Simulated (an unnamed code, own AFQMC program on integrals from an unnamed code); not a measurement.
# CH5Al (singlet): quantum Monte Carlo beside coupled cluster at scale of all distances = 2.023, 6-31G

How near does AFQMC come to the top of the ladder for CH5Al (singlet)?

Program: unnamed code, Gaussian basis, and an in-house AFQMC program on its integrals; all values are calculated. Level of theory: 6-31G, frozen cores. These are calculated values, not measurements.

The runs, in order: PBE (unrestricted); r2SCAN (unrestricted); PBE0 (unrestricted); B3LYP (unrestricted); wB97M-V (unrestricted); B2PLYP (unrestricted); CCSD(T) on RHF; Phaseless AFQMC, CISD trial on RHF; Phaseless AFQMC, single-determinant trial on RHF; Phaseless AFQMC, CISD trial on RHF; UHF; CCSD(T) on UHF; CCSDT(Q) on UHF; Phaseless AFQMC, CISD trial on UHF; Phaseless AFQMC, single-determinant trial on UHF; Phaseless AFQMC, CISD trial on UHF.

6 further runs of the same task are left out: 6 that didn't finish.

## 1. What is computed

The geometry derives from a PBE0/def2-TZVP stationary point (not a proven minimum). All distances are scaled together.

7 atoms, charge 0, spin multiplicity 1.

Atoms are counted from 1 here; the program's logs count them from 0.

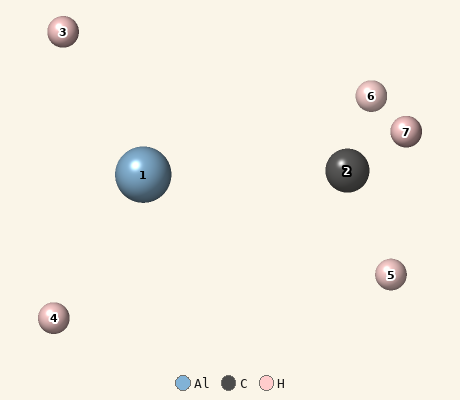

The geometry (aluminium light blue, carbon dark grey, hydrogen pink); atoms are numbered from 1 in the order of the file.

## 2. PBE (unrestricted)

Input file in.yaml:

```yaml
crystal:
  periodic: [false, false, false]
  atoms:
    - {symbol: Al, position_ang: [0.000000, 0.000348, 1.328294]}
    - {symbol: C, position_ang: [0.000000, -0.013415, -2.618205]}
    - {symbol: H, position_ang: [0.000000, 2.799973, 2.915014]}
    - {symbol: H, position_ang: [0.000000, -2.736409, 3.019920]}
    - {symbol: H, position_ang: [0.000000, -2.044319, -3.487288]}
    - {symbol: H, position_ang: [-1.770006, 1.065651, -3.402987]}
    - {symbol: H, position_ang: [1.770006, 1.065651, -3.402987]}
basis:
  gaussian: {orbitals: 6-31G}
magnetization: {spin_polarized: true, initial_magnetization: 0}
hamiltonian: {xc: {name: PBE}}
output: {orbitals: {seedname: orbitals}}
```

Run with:

```console
$ dft run in.yaml --threads 1 --pin off --events-out ev --progress --plain --max-ram 1382MiB
```

The program printed:

```text
Functional definition: PBE
  name "PBE"
  cite "Perdew, Burke & Ernzerhof, Phys. Rev. Lett. 77, 3865 (1996) doi:10.1103/PhysRevLett.77.3865"
  parent pbe
  parameter kappa = 0.804
  parameter beta = 0.06672455060314922
  exchange = pbe_x(kappa = kappa, mu = beta*pi^2/3)
  correlation = pbe_c(beta = beta)
425 factors; integrals over basis functions are off by at most 3.1e-4 eV
mean field evaluation 1: about -7685.6325 eV, gradient 1.2e1 eV
mean field evaluation 2: about -7553.5723 eV, gradient 4.9e1 eV
mean field evaluation 4: about -7678.3563 eV, gradient 3.1e1 eV
mean field evaluation 8: about -7688.7431 eV, gradient 4.3e-2 eV
mean field evaluation 16: about -7688.8290 eV, gradient 6.4e-1 eV
mean field evaluation 32: about -7689.1258 eV, gradient 3.1e0 eV
mean field evaluation 64: about -7689.4179 eV, gradient 3.0e-1 eV
mean field evaluation 96: about -7681.6188 eV, gradient 1.4e1 eV
mean field evaluation 128: about -7688.7584 eV, gradient 7.3e-2 eV
mean field evaluation 160: about -7688.0650 eV, gradient 2.2e-1 eV
mean field evaluation 192: about -7689.3354 eV, gradient 3.9e-1 eV
mean field evaluation 224: about -7688.9734 eV, gradient 3.8e0 eV
mean field evaluation 256: about -7688.7435 eV, gradient 2.7e0 eV
mean field evaluation 288: about -7687.4672 eV, gradient 7.9e0 eV
mean field evaluation 320: about -7689.3645 eV, gradient 2.4e0 eV
mean field evaluation 352: about -7687.6653 eV, gradient 2.9e0 eV
mean field evaluation 384: about -7688.9368 eV, gradient 2.5e0 eV
mean field evaluation 416: about -7689.5588 eV, gradient 9.5e-1 eV
mean field -7689.59443180 eV, -282.5873831743 hartree, gradient 1.3e-5 eV, S^2 1.973483; 24 other end points of the search recorded, 0 dependent functions left out
reference -7689.59448894 eV, -282.5873852740 hartree; 12, 12 occupied and 20, 20 virtual orbitals, 425 factors
Total energy: -7689.59448894 eV, -282.5873852740 hartree
```

Wall time 17 s (1 thread of Arm Neoverse V2, shared host).

From the report: ⟨S²⟩ of the determinant 1.973 (pure singlet: 0.00). The determinant is far from a pure spin state, so its energy mixes those of several spin states (harmless only where they are near-degenerate, as at dissociation).

## 3. r2SCAN (unrestricted)

in.yaml: that of step 2 with these lines changed.

```diff
@@ -13,3 +13,2 @@
 magnetization: {spin_polarized: true, initial_magnetization: 0}
-hamiltonian: {xc: {name: PBE}}
-output: {orbitals: {seedname: orbitals}}
+hamiltonian: {xc: {name: r2SCAN}}
```

Launched as before.

The program printed (excerpt; [...] marks lines left out):

```text
Functional definition: r2SCAN
  name "r2SCAN"
  cite "Furness, Kaplan, Ning, Perdew & Sun, J. Phys. Chem. Lett. 11, 8208 (2020) doi:10.1021/acs.jpclett.0c02405"
  cite "Furness, Kaplan, Ning, Perdew & Sun, J. Phys. Chem. Lett. 11, 9248 (2020) doi:10.1021/acs.jpclett.0c03077"
  parent r2scan
[...]
425 factors; integrals over basis functions are off by at most 3.1e-4 eV
[...]
mean field -7693.35610036 eV, -282.7256219443 hartree, gradient 1.7e-5 eV, S^2 2.630628; 20 other end points of the search recorded, 0 dependent functions left out
reference -7693.35611868 eV, -282.7256226174 hartree; 12, 12 occupied and 20, 20 virtual orbitals, 425 factors
Total energy: -7693.35611868 eV, -282.7256226174 hartree
```

It took 30 s on 1 thread of Arm Neoverse V2, shared host.

From the report: ⟨S²⟩ of the determinant 2.631 (pure singlet: 0.00). The determinant is far from a pure spin state, so its energy mixes those of several spin states (harmless only where they are near-degenerate, as at dissociation).

## 4. PBE0 (unrestricted)

in.yaml: that of step 3 with these lines changed.

```diff
@@ -13,2 +13,3 @@
 magnetization: {spin_polarized: true, initial_magnetization: 0}
-hamiltonian: {xc: {name: r2SCAN}}
+hamiltonian: {xc: {name: PBE0}}
+output: {orbitals: {seedname: orbitals}}
```

The command is unchanged.

The program printed (excerpt; [...] marks lines left out):

```text
Functional definition: PBE0
  name "PBE0"
  cite "Adamo & Barone, J. Chem. Phys. 110, 6158 (1999) doi:10.1063/1.478522"
  cite "Perdew, Burke & Ernzerhof, Phys. Rev. Lett. 77, 3865 (1996) doi:10.1103/PhysRevLett.77.3865"
  parent pbe
[...]
425 factors; integrals over basis functions are off by at most 3.1e-4 eV
[...]
mean field -7689.80575953 eV, -282.5951493252 hartree, gradient 7.1e-6 eV, S^2 2.762296; 16 other end points of the search recorded, 0 dependent functions left out
reference -7689.80580437 eV, -282.5951509730 hartree; 12, 12 occupied and 20, 20 virtual orbitals, 425 factors
Total energy: -7689.80580437 eV, -282.5951509730 hartree
```

Wall time 11 s (1 thread of Arm Neoverse V2, shared host).

From the report: ⟨S²⟩ of the determinant 2.762 (pure singlet: 0.00). The determinant is far from a pure spin state, so its energy mixes those of several spin states (harmless only where they are near-degenerate, as at dissociation).

## 5. B3LYP (unrestricted)

in.yaml: that of step 4 with these lines changed.

```diff
@@ -13,3 +13,2 @@
 magnetization: {spin_polarized: true, initial_magnetization: 0}
-hamiltonian: {xc: {name: PBE0}}
-output: {orbitals: {seedname: orbitals}}
+hamiltonian: {xc: {name: B3LYP}}
```

The command is unchanged.

The program printed (excerpt; [...] marks lines left out):

```text
Functional definition: B3LYP
  name "B3LYP"
  cite "Stephens, Devlin, Chabalowski & Frisch, J. Phys. Chem. 98, 11623 (1994) doi:10.1021/j100096a001"
  cite "Becke, Phys. Rev. A 38, 3098 (1988) doi:10.1103/PhysRevA.38.3098"
  cite "Lee, Yang & Parr, Phys. Rev. B 37, 785 (1988) doi:10.1103/PhysRevB.37.785"
  cite "Vosko, Wilk & Nusair, Can. J. Phys. 58, 1200 (1980) doi:10.1139/p80-159"
[...]
425 factors; integrals over basis functions are off by at most 3.1e-4 eV
[...]
mean field -7695.66910571 eV, -282.8106233232 hartree, gradient 1.8e-6 eV, S^2 2.434959; 19 other end points of the search recorded, 0 dependent functions left out
reference -7695.66947118 eV, -282.8106367536 hartree; 12, 12 occupied and 20, 20 virtual orbitals, 425 factors
Total energy: -7695.66947118 eV, -282.8106367536 hartree
```

Wall time 14 s (1 thread of Arm Neoverse V2, shared host).

From the report: ⟨S²⟩ of the determinant 2.435 (pure singlet: 0.00). The determinant is far from a pure spin state, so its energy mixes those of several spin states (harmless only where they are near-degenerate, as at dissociation).

## 6. wB97M-V (unrestricted)

in.yaml: that of step 5 with these lines changed.

```diff
@@ -13,2 +13,3 @@
 magnetization: {spin_polarized: true, initial_magnetization: 0}
-hamiltonian: {xc: {name: B3LYP}}
+hamiltonian: {xc: {name: wB97M-V}}
+output: {orbitals: {seedname: orbitals}}
```

Launched as before.

The program printed (excerpt; [...] marks lines left out):

```text
Functional definition: wB97M-V
  name "wB97M-V"
  cite "Mardirossian & Head-Gordon, J. Chem. Phys. 144, 214110 (2016) doi:10.1063/1.4952647"
  cite "Becke, J. Chem. Phys. 107, 8554 (1997) doi:10.1063/1.475007"
  cite "Vydrov & Van Voorhis, J. Chem. Phys. 133, 244103 (2010) doi:10.1063/1.3521275"
  # Of w^i u^j: cxij and so on, Table III.
[...]
  gx(w, u) = 1 - cx + cx01*u + cx10*w
  gss(w, u) = css00 + css04*u^4 + css10*w + css20*w^2 + css43*w^4*u^3
  gos(w, u) = cos00 + cos10*w + (cos20 + cos21*u)*w^2 + (cos60 + cos61*u)*w^6
[...]
      + integral(e_c_pw_mod_opposite_spin*gos(b97_w_opposite, b97_u_opposite)) + vv10(b, c)
425 factors; integrals over basis functions are off by at most 3.1e-4 eV
173 factors; integrals over basis functions are off by at most 2.1e-5 eV
[...]
mean field -7692.34169810 eV, -282.6883433489 hartree, gradient 2.0e-5 eV, S^2 2.761432; 12 other end points of the search recorded, 0 dependent functions left out
reference -7692.34175148 eV, -282.6883453105 hartree; 12, 12 occupied and 20, 20 virtual orbitals, 425 factors
Total energy: -7692.34175148 eV, -282.6883453105 hartree
```

It took 64 s on 1 thread of Arm Neoverse V2, shared host.

From the report: ⟨S²⟩ of the determinant 2.761 (pure singlet: 0.00). The determinant is far from a pure spin state, so its energy mixes those of several spin states (harmless only where they are near-degenerate, as at dissociation).

## 7. B2PLYP (unrestricted)

in.yaml: that of step 6 with these lines changed.

```diff
@@ -13,3 +13,3 @@
 magnetization: {spin_polarized: true, initial_magnetization: 0}
-hamiltonian: {xc: {name: wB97M-V}}
-output: {orbitals: {seedname: orbitals}}
+hamiltonian: {xc: {name: B2PLYP}}
+correlation: {electrons: outside_noble_gas}
```

The command is unchanged.

The program printed (excerpt; [...] marks lines left out):

```text
Functional definition: B2PLYP
  name "B2PLYP"
  cite "Grimme, J. Chem. Phys. 124, 034108 (2006) doi:10.1063/1.2148954"
  cite "Becke, Phys. Rev. A 38, 3098 (1988) doi:10.1103/PhysRevA.38.3098"
  cite "Lee, Yang & Parr, Phys. Rev. B 37, 785 (1988) doi:10.1103/PhysRevB.37.785"
[...]
425 factors; integrals over basis functions are off by at most 3.1e-4 eV
[...]
mean field -7688.39466039 eV, -282.5432923883 hartree, gradient 1.4e-6 eV, S^2 3.003487; 17 other end points of the search recorded, 0 dependent functions left out
6 core orbitals not correlated: weight in the atoms' cores, before any rotation towards them, 1.000 or more for the frozen orbitals, at most 0.000 for the correlated occupied ones
reference -7688.39489670 eV, -282.5433010726 hartree; 6, 6 occupied and 20, 20 virtual orbitals, 425 factors
second order -2.33311931 eV of doubles, -0.00000000 eV of singles
Total energy: -7689.02483892 eV, -282.5664510220 hartree
```

Run time: 11 s. Hardware: 1 thread of Arm Neoverse V2, shared host.

From the report: ⟨S²⟩ of the determinant 3.003 (pure singlet: 0.00). The determinant is far from a pure spin state, so its energy mixes those of several spin states (harmless only where they are near-degenerate, as at dissociation).

## 8. CCSD(T) on RHF

in.yaml: that of step 7 with these lines changed.

```diff
@@ -12,4 +12,3 @@
   gaussian: {orbitals: 6-31G}
-magnetization: {spin_polarized: true, initial_magnetization: 0}
-hamiltonian: {xc: {name: B2PLYP}}
-correlation: {electrons: outside_noble_gas}
+magnetization: {spin_polarized: false}
+correlation: {method: ccsd_t, electrons: outside_noble_gas, hamiltonian_folder: ham}
```

Same command.

The program printed (excerpt; [...] marks lines left out):

```text
Functional definition: HF
  name "HF"
  cite "Fock, Z. Phys. 61, 126 (1930) doi:10.1007/BF01340294"
  parent pbe
[...]
425 factors; integrals over basis functions are off by at most 3.1e-4 eV
[...]
mean field -7664.86544234 eV, -281.6786095736 hartree, gradient 1.8e-6 eV, S^2 0.000000; 8 other end points of the search recorded, 0 dependent functions left out; unrestricted orbitals would lower it
[...]
determinant -7664.86544234 eV, -281.6786095736 hartree, with singles and doubles -7675.48022136 eV, -282.0686955078 hartree
determinant -7664.34234133 eV, -281.6593859660 hartree, with singles and doubles -7674.98806871 eV, -282.0506092312 hartree
determinant -7663.93338357 eV, -281.6443570457 hartree, with singles and doubles -7674.73566027 eV, -282.0413333923 hartree
determinant -7663.81879588 eV, -281.6401460255 hartree, with singles and doubles -7674.41527413 eV, -282.0295594186 hartree
[...]
determinant -7664.86544234 eV, -281.6786095736 hartree, with singles and doubles -7676.35014551 eV, -282.1006646305 hartree
determinant -7664.34234133 eV, -281.6593859660 hartree, with singles and doubles -7695.02149468 eV, -282.7868240565 hartree
unrestricted determinant -7674.64691444 eV, -282.0380720430 hartree, S^2 3.5842
6 core orbitals not correlated: weight in the atoms' cores, before any rotation towards them, 1.000 or more for the frozen orbitals, at most 0.000 for the correlated occupied ones
reference -7664.86544234 eV, -281.6786095736 hartree; 6, 6 occupied and 20, 20 virtual orbitals, 425 factors
second order -9.04935977 eV of doubles, -0.00000000 eV of singles
cycle   1  -7.92778925 eV  change    -2.0e0 eV  update   2.6e-1
[...]
cycle  60  -11.48476327 eV  change   -7.7e-6 eV  update   5.1e-6
perturbative correction -2.11244629 eV, -0.0776309693 hartree
WARN: the results are in doubt because among natural orbitals the method converges to other amplitudes
Total energy: -7678.46265190 eV, -282.1782978084 hartree
In doubt: among natural orbitals the method converges to other amplitudes
```

It took 3.4 s on 1 thread of Arm Neoverse V2, shared host.

From the report: correlation -13.5972 eV; T1 0.059; largest double amplitude 0.47. The program marks this result as in doubt; its last lines say why.

This run also writes the integrals to the folder ham.

## 9. Phaseless AFQMC, CISD trial on RHF

It reads the integrals that the CCSD(T) run on this determinant wrote.

Run with:

```console
$ afqmc ham --method phaseless --trial cisd --walkers 60 --populations 1 --least-time 40 --time-step 0.005 --steps-per-block 50 --equilibration-blocks 40 --max-blocks 300 --target-error 0.00084 --factor-cut 1e-05 --seed 6713 --release-times 0.24,0.51,0.99,1.62,2.4 --release-step 0.03 --release-every 4 --taylor-order 6
```

The program printed:

```text
orbitals 26  electrons 6 6  factors 141 of 425
reference energy -281.67860957 Eh
CCSD correlation -0.42205670 Eh in 55 cycles, weight of the determinant in the CISD state 0.4157
energy of the start -282.100666 Eh
 block  time / (1/Eh)  mean weight  energy / Eh
     1     0.250  0.9999  -282.077909
     2     0.500  0.9989  -282.071340
     3     0.750  0.9991  -282.063915
     4     1.000  1.0004  -282.067085
     5     1.250  1.0005  -282.076033
     6     1.500  1.0004  -282.074761
     7     1.750  0.9995  -282.078726
     8     2.000  1.0012  -282.076034
     9     2.250  0.9999  -282.085999
    10     2.500  0.9990  -282.086688
    17     4.250  1.0003  -282.167727
    25     6.250  0.9984  -282.161615
    33     8.250  0.9992  -282.087489
    41    10.250  0.9995  -282.105794
    49    12.250  1.0004  -282.134848
    57    14.250  1.0004  -282.098251
    65    16.250  0.9982  -282.076123
    73    18.250  1.0001  -282.108311
    81    20.250  1.0009  -282.068604
    89    22.250  1.0004  -282.106642
    97    24.250  0.9989  -282.138707
   105    26.250  1.0005  -282.077237
   113    28.250  0.9996  -282.121664
   121    30.250  0.9997  -282.077106
   129    32.250  0.9978  -282.075484
   137    34.250  0.9862  -282.075032
   145    36.250  0.9995  -282.101158
   153    38.250  1.0005  -282.110915
   161    40.250  1.0002  -282.126230
   169    42.250  1.0032  -282.084504
   177    44.250  0.9996  -282.101075
   185    46.250  0.9991  -282.109657
   193    48.250  1.0051  -282.134230
   201    50.250  0.9980  -282.091984
   209    52.250  1.0031  -282.112886
   217    54.250  1.0017  -282.086225
   225    56.250  1.0007  -282.129202
   233    58.250  0.9991  -282.096977
   241    60.250  1.0010  -282.094823
   249    62.250  1.0020  -282.067163
   257    64.250  0.9997  -282.077970
   265    66.250  1.0012  -282.116972
   273    68.250  1.0007  -282.089200
   281    70.250  0.9995  -282.104731
   289    72.250  1.0013  -282.096216
   297    74.250  1.0000  -282.086035
   305    76.250  1.0012  -282.091802
   313    78.250  0.9995  -282.101559
   321    80.250  0.9980  -282.090243
   329    82.250  0.9992  -282.047453
   337    84.250  1.0007  -282.077847
blocks merged  error / Eh  count
     1  0.001381  300
     2  0.001686  150
     4  0.002035  75
     8  0.002198  37
    16  0.002714  18
    32  0.003012  9
released: time / (1/Eh)  energy / Eh  error  mean overlap
  0.24  -282.101409  0.003121  1.0062
  0.51  -282.107224  0.002728  0.9968
  0.99  -282.116082  0.003568  0.9938
  1.62  -282.132171  0.004244  0.9966
  2.40  -282.138387  0.005820  1.0167
energy -282.098673 +/- 0.002714 Eh
```

Energy -7676.2960 ± 0.0739 eV. The run doesn't count as converged. Caveats: constraint bias not in the error; error above the target; other amplitudes.

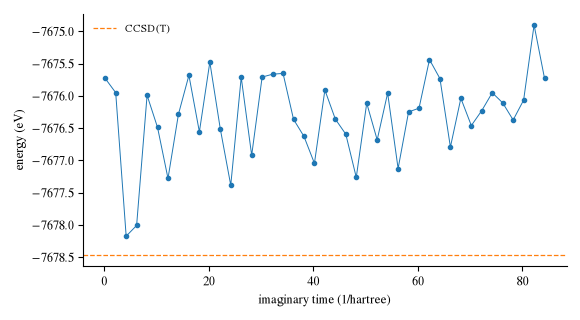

Block energies along the walk.

## 10. Phaseless AFQMC, single-determinant trial on RHF

It reads the integrals that the CCSD(T) run on this determinant wrote.

Run with:

```console
$ afqmc ham --method phaseless --trial hf --walkers 120 --populations 1 --least-time 40 --time-step 0.005 --steps-per-block 20 --equilibration-blocks 160 --max-blocks 600 --target-error 0.00252 --factor-cut 1e-05 --seed 8134 --taylor-order 6
```

The program printed:

```text
orbitals 26  electrons 6 6  factors 141 of 425
reference energy -281.67860957 Eh
CCSD correlation -0.42205670 Eh in 55 cycles, weight of the determinant in the CISD state 0.4157
energy of the start -281.678609 Eh
 block  time / (1/Eh)  mean weight  energy / Eh
     1     0.100  1.0008  -281.710820
     2     0.200  1.0020  -281.735402
     3     0.300  1.0004  -281.760833
     4     0.400  1.0014  -281.779380
     5     0.500  1.0006  -281.785862
     6     0.600  1.0007  -281.796808
     7     0.700  1.0014  -281.800373
     8     0.800  1.0014  -281.819523
     9     0.900  0.9998  -281.830469
    10     1.000  1.0016  -281.843831
    20     2.000  0.9982  -281.910708
    39     3.900  0.9997  -282.018277
    58     5.800  1.0024  -282.108556
    77     7.700  1.0016  -282.134023
    96     9.600  0.9999  -282.044188
   115    11.500  1.0020  -282.203180
   134    13.400  0.9975  -281.956814
   153    15.300  1.0002  -282.002218
   172    17.200  0.9997  -282.041216
   191    19.100  1.0015  -281.999073
   210    21.000  1.0004  -282.017917
   229    22.900  0.9999  -281.999849
   248    24.800  1.0004  -282.064693
   267    26.700  1.0017  -282.084406
   286    28.600  1.0010  -282.001867
   305    30.500  1.0006  -282.020997
   324    32.400  1.0014  -282.055971
   343    34.300  1.0014  -282.014069
   362    36.200  1.0016  -282.043644
   381    38.100  1.0031  -282.030150
   400    40.000  1.0015  -282.058214
   419    41.900  0.9949  -282.074429
   438    43.800  0.9982  -282.051936
   457    45.700  1.0028  -282.097639
   476    47.600  0.9985  -281.977085
   495    49.500  0.9999  -282.018451
   514    51.400  1.0019  -281.994414
   533    53.300  0.9994  -281.958469
   552    55.200  0.9995  -281.995571
   571    57.100  0.9992  -282.071771
   590    59.000  0.9979  -282.055812
   609    60.900  0.9984  -282.141175
   628    62.800  1.0039  -282.216615
   647    64.700  0.9976  -282.036940
   666    66.600  0.9979  -282.020517
   685    68.500  1.0013  -282.098591
   704    70.400  1.0001  -281.987064
   723    72.300  1.0006  -282.199679
   742    74.200  1.0007  -282.003947
blocks merged  error / Eh  count
     1  0.002255  600
     2  0.003028  300
     4  0.003898  150
     8  0.004926  75
    16  0.006106  37
    32  0.008452  18
    64  0.010389  9
energy -282.035238 +/- 0.008452 Eh
```

Energy -7674.5698 ± 0.2300 eV. The run doesn't count as converged. Caveats: constraint bias not in the error; error not settled; error above the target; other amplitudes. The error still grows with block length (0.1662 to 0.2827 eV), so the bar may be too small.

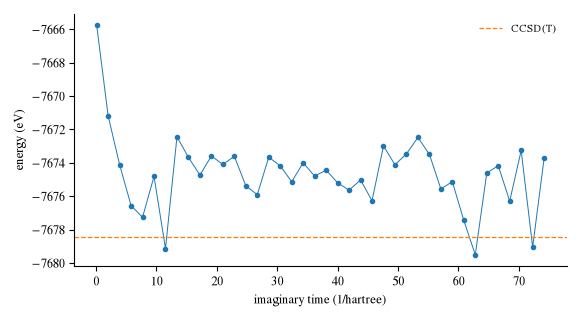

Block energies along the walk.

(Continued in part 2 of 2.)
